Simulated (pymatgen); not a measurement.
# Eu₂SeO₂ in two crystal structures

Eu₂SeO₂ is shown here in two structures: trigonal P3̄m1 with a = 3.926 Å and c = 7.074 Å, and tetragonal I4/mmm with a = 3.949 Å and c = 12.648 Å; both cells were computed by DFT. Both are simulations from the crystal structure: Mo Kα radiation (0.7107 Å), from 1° to 35°, kinematic theory, B factors of 0.3 to 0.6 Å². Lines under 2 % of the strongest are left out.

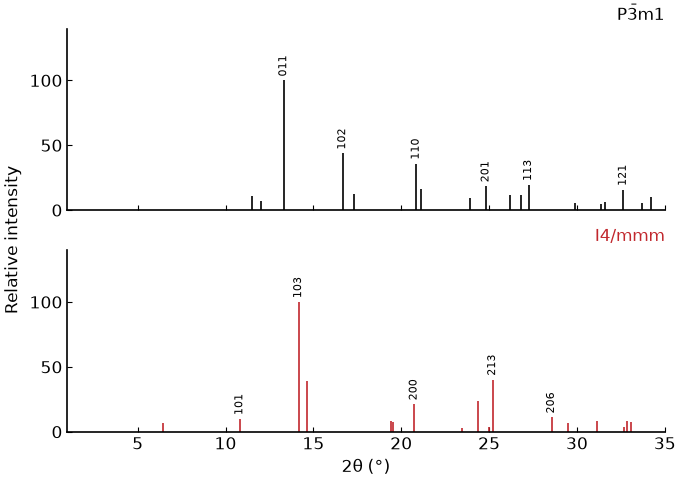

A line at 13.32° (100 %) points to P3̄m1: I4/mmm has none within 0.6° of it. A line at 14.16° (100 %) points to I4/mmm: P3̄m1 has none within 0.6° of it. The P3̄m1 form takes 18.9 Å³ an atom, the I4/mmm form 19.7 Å³. The simulation doesn't tell which of the two is stable.

Measured cost of the runs behind these results (pymatgen, X-ray powder pattern, Eu2SeO2): 2 runs, 1.3 s each, on 1 thread of Arm Neoverse V2, shared host.
